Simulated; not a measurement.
# Single-point calculation of MgO₂

The run: single-point calculation of MgO₂ (P1, 3 atoms in the cell). Method and program: DFT PBEsol, scalar-relativistic, plane waves, PAW, no spin polarisation.

The structure derives from a Materials Project entry. It belongs to a series of runs on one base structure; here: atom 1 (Mg) moved by (-0.200, +0.000) A along [1 1 0] and z. Figures and captions count atoms from 1; the log counts them from 0 in places.

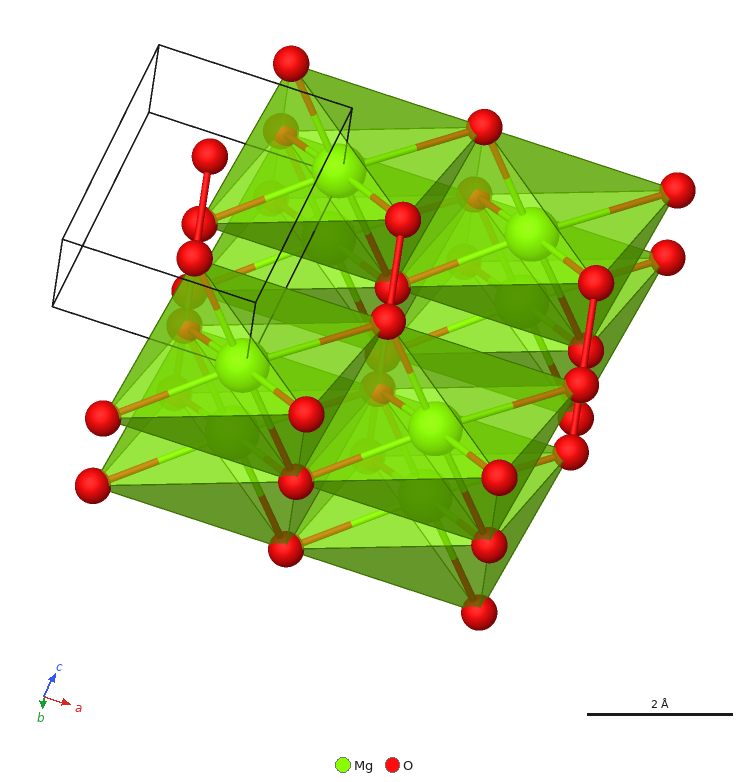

Fig. 1: The structure as given in the input (polyhedral view of the cell of the calculation, set on other vectors, repeated 2 × 2 × 1, seen at an oblique angle; polyhedra are completed across the faces of the cell). An atom can appear more than once, as a periodic image.

### The input
```yaml
crystal:
  lattice:
    - [1.604761016, 0.9265092046, 3.4939788749]
    - [-1.604761016, 0.9265092046, 3.4939788749]
    - [0.0, -1.8530184092, 3.4939788749]
  atoms:
    - { symbol: Mg, position: [-0.0695028768, 0.0186232397, 0.0508796371] }
    - { symbol: O, position: [0.428786, 0.428786, 0.428786] }
    - { symbol: O, position: [0.571214, 0.571214, 0.571214] }
basis:
  ecutwfc: 420
kpoints:
  mp_grid: { grid: [12, 12, 12] }
hamiltonian:
  xc: pbesol
scf:
  occupations: { method: gaussian, width: 0.05 }
output:
  forces: true
  stress: true
  eigenvalues: true
  write_density: true
  write_potential: true
  elf: true
  volumetric_format: npy
```

Run on 1 thread of Intel Xeon @ 2.70GHz, 189 GiB of memory available, shared host.

Launch command:
```bash
dft run input.yaml --threads 1 --pin off --max-ram 2560MiB --backend cpu --events-out ev --progress --plain --runs-dir out
```

### Output
```
Engine: dft, x86_64-unknown-linux-gnu
Pseudopotentials: kind: paw
Pseudopotential: Mg, paw, valence charge 10, recommended cutoff 420 eV (normal), Mg.paw
Pseudopotential: O, paw, valence charge 6, recommended cutoff 420 eV (normal), O.paw
Functional definition: PBEsol
  exchange = pbesol_x
  correlation = pbesol_c
Crystal: 3 atoms, lattice volume = 31.170 Å³
Basis set: ecut = 420 eV, 617 PW (Γ), exchange–correlation on 54×54×54 points (8 copies of the dense FFT grid, shifted against one another)
Bands: 15, of which v1, the nominal top of the filled ones, is band 11 counted from 1 (10 counted from 0)
Symmetry: 1 space group operations
Space group: P1 (ITA 1), of the structure as read, at distance tolerance 3.1e-5 Å
k-points: 868 of 1728 (time reversal used)
Non-local potential: Mg, projectors of the file, l = 0: 3, l = 1: 2, l = 2: 1
Non-local potential: O, projectors of the file, l = 0: 2, l = 1: 2, l = 2: 1
PAW form: soft (Blöchl's): semilocal exchange-correlation on the pseudo side does not see the compensation charge
PAW frozen core: Mg, regenerated for the run's functional, and the local potential with it (the file was generated under x = pbe(κ = 0.804, μ = 0.2195149727645171), c = pbe(β = 0.06672455060314922))
PAW frozen core: O, regenerated for the run's functional, and the local potential with it (the file was generated under x = pbe(κ = 0.804, μ = 0.2195149727645171), c = pbe(β = 0.06672455060314922))
PAW one-centre angular grid: Mg, 110 points (default); XC on 64 Gauss nodes
PAW one-centre angular grid: O, 110 points (default); XC on 64 Gauss nodes
Initial density: superposition of atomic densities (neutral atoms: chi_scale 0, normalization atom), corrected by the library's trained network
Initial wavefunctions: pseudopotential atomic-orbital guess
Functional: x = pbesol(κ = 0.804, μ = 0.12345679012345678), c = pbesol(β = 0.046)
SCF iter   1: F=—  HF=-3033.503180 eV  |F-HF|=—  |Δ(HF+E_count)|=         —  Δρ=1.31e-2  dr2=4.69e-2  ethr=1.77e-3  ⟨swp⟩=5.3  Hψ=70332  notcnv=0
preconditioner: auto → none  [insulator: Δε(μ)=2.226 eV  Ē_g=16.050 eV  σ=0.050 eV  W_gap=1.00  n_scr=14 (ndim 8)  ℏωp=24.9 eV  f_vac=0.038  D(μ)=0.00/eV (n_scr^D=0)  ε∞_Penn≈3.4]
SCF iter   2: F=—  HF=-3033.490438 eV  |F-HF|=—  |Δ(HF+E_count)|=   1.27e-2  Δρ=5.07e-3  dr2=4.25e-3  ethr=2.13e-4  ⟨swp⟩=2.0  Hψ=27806  notcnv=0
SCF iter   3: F=—  HF=-3033.489178 eV  |F-HF|=—  |Δ(HF+E_count)|=   1.26e-3  Δρ=1.41e-3  dr2=1.81e-4  ethr=1.93e-5  ⟨swp⟩=2.0  Hψ=20685  notcnv=0
SCF iter   4: F=—  HF=-3033.489307 eV  |F-HF|=—  |Δ(HF+E_count)|=   1.28e-4  Δρ=2.62e-4  dr2=1.19e-5  ethr=8.23e-7  ⟨swp⟩=2.0  Hψ=21050  notcnv=0
SCF iter   5: F=—  HF=-3033.489324 eV  |F-HF|=—  |Δ(HF+E_count)|=   1.71e-5  Δρ=2.53e-4  dr2=1.59e-5  ethr=5.39e-8  ⟨swp⟩=2.0  Hψ=18888  notcnv=0
SCF iter   6: F=-3033.489320 eV  HF=-3033.489320 eV  |F-HF|=1.66e-8  |Δ(HF+E_count)|=   3.12e-6  Δρ=1.32e-5  dr2=2.22e-8  ethr=4.55e-10  ⟨swp⟩=8.0  Hψ=89330  notcnv=0
SCF 1 converged in 6 iterations: F = -3033.489320 eV  dr2 = 2.22e-8
  greatest PAW one-centre occupation: 1.000 electrons in one spin orbital (limit 2), on the Mg atom at site 0 (counted from 0), in its partial waves of l = 0
SCF converged after 6 iterations
Free energy (F): -3033.489320 eV
Harris-Foulkes:  -3033.489320 eV  (|F-HF|=1.66e-8)
Internal energy: -3033.489320 eV  (E = F + TS)
E sigma→0 (E₀):  -3033.489320 eV
Fermi energy:    7.417092 eV
--- Per-component energies (eV) ---
  E_band       = -354.729500
  E_kinetic    = 425.208658
  E_local      = -2152.987888  (includes V_loc(G=0)·N_el)
  E_nonlocal   = 192.803242
  E_hartree    = 750.339508
  E_xc         = -174.446728
  E_vxc        = -224.246613  (∫ρ·V_xc dr)
  E_paw        = -584.672508  (= ΣΔE_a)
  E_vpaw       = -96.191415  (= ΣTr[D̂ρ^β])
  E_aug_tail   = 0.004862  (compensation charges beyond the density's cutoff)
  E_ewald      = -1489.867906
  E_core_change = 0.129438  (= ΣΔE_core)
  E_smearing   = -0.000000  (= −TS)
  E_closure    = -0.000000  (closes the sum)
  Σ components = -3033.489320   (vs F -3033.489320, Δ=0.00e0)
--- Forces (eV/Å), atoms counted from 1 ---
  atom   1  Mg     1.11886581     1.11612684    -0.08935650
  atom   2  O     -0.84286133    -0.55950519     0.63213357
  atom   3  O     -0.27602125    -0.55663892    -0.54280219
  max |Σ_I F_I| component: 2.51e-5 eV/Å
--- Stress (GPa, compression-positive) ---
       -0.799697       1.199440      -2.802652
        1.199440      -0.941770      -0.024295
       -2.802655      -0.024296      -4.684983
  P = ⅓ Tr σ = -2.1422 GPa (-21.422 kbar)
--- Band table (eV; the first three rows and the last of 868) ---
  k-point 0: bands = ["-66.7725", "-33.7308", "-33.7142", "-33.7040", "-14.9467", "-8.2122", "-1.4145", "2.9402", "2.9606", "5.4841", "5.5209", "10.7470", "11.0466", "18.2609", "19.9421"]
  k-point 1: bands = ["-66.7724", "-33.7305", "-33.7157", "-33.7054", "-14.9141", "-8.2324", "-1.3631", "2.7492", "2.9296", "5.4351", "5.4840", "10.8524", "11.2102", "18.2789", "20.0212"]
  k-point 2: bands = ["-66.7720", "-33.7297", "-33.7205", "-33.7084", "-14.8236", "-8.2877", "-1.2214", "2.2419", "2.8669", "5.3188", "5.3963", "10.8783", "11.8646", "18.3296", "19.0466"]
  k-point 867: bands = ["-66.7724", "-33.7351", "-33.7143", "-33.7041", "-14.4401", "-9.8370", "1.2735", "2.4351", "2.4824", "6.2722", "6.2950", "8.5327", "11.1831", "15.4524", "20.3348"]
```

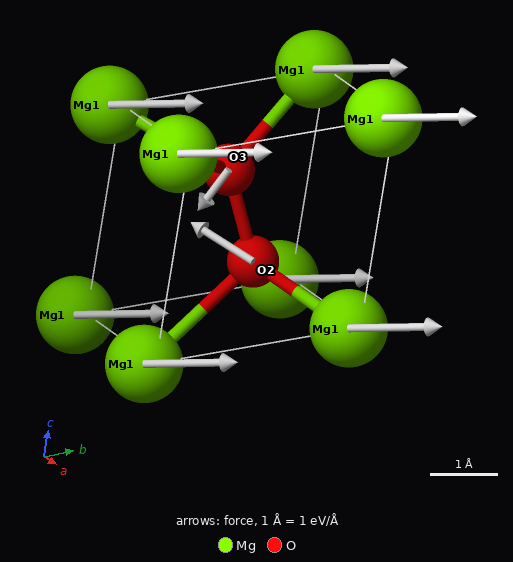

Fig. 2: Forces on the atoms as white arrows (ball-and-stick view of the cell of the calculation, set on other vectors, seen slightly off an axis; atoms are numbered from 1 in the order of the input). The largest act on Mg1 (1.58 eV/Å); O2 (1.19 eV/Å); O3 (0.83 eV/Å). The geometry is not a stationary point of this energy.

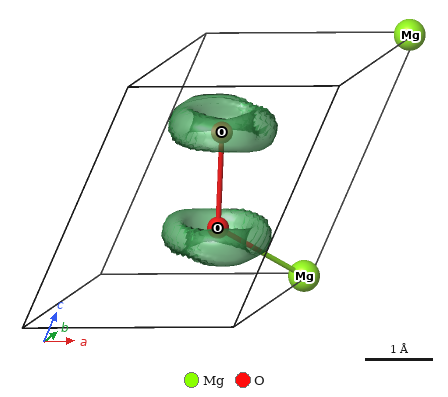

Fig. 3: Isosurface of the electron localisation function at 0.85 (green), seen at an oblique angle. Only the valence region is drawn (cores and ρ < 0.01 e/Å³ removed). Sticks mark near contacts. The outline is the cell set on symmetry axes. Profiles from the grid: O–O (1.49 Å): the ELF peaks at about 0.70 between the atoms. Mg–O (1.94 Å): the ELF is about 0.35 at the midpoint. Core electrons are frozen (PAW), so the fields are smoothed inside the atomic spheres.

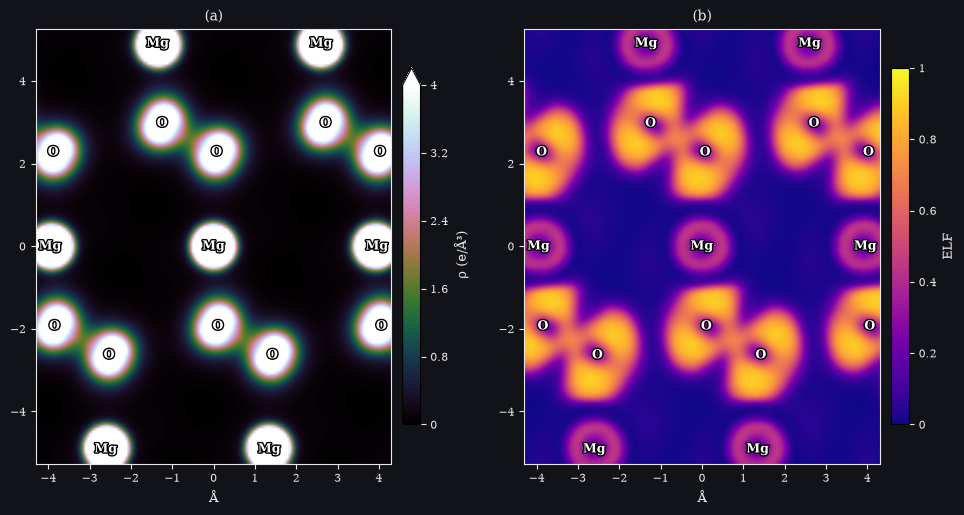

Fig. 4: (a) valence electron density; (b) electron localisation function on the (11̄0) plane of the conventional cell. Atoms in the plane: Mg and O. O–O (1.49 Å): ρ is about 1.7 e/Å³ halfway; the ELF peaks at about 0.70 between the atoms. Mg–O (1.94 Å): the density is about 0.48 e/Å³ at the midpoint; the ELF is about 0.35 at the midpoint. Away from the nuclei the density in this plane falls to 0.02 e/Å³ at its lowest.

### Key numbers

```tsv
quantity	value
outcome	converged
space group (tolerance 0.01 Å)	P1 (1)
electrons treated	22
free energy	−3033.4893 eV
Fermi energy	7.417 eV
gap on the k-point mesh	2.23 eV
pressure	−2.14 GPa
largest force (length of the vector)	1.583 eV/Å
wall time	38 s
peak memory	0.69 GiB
```
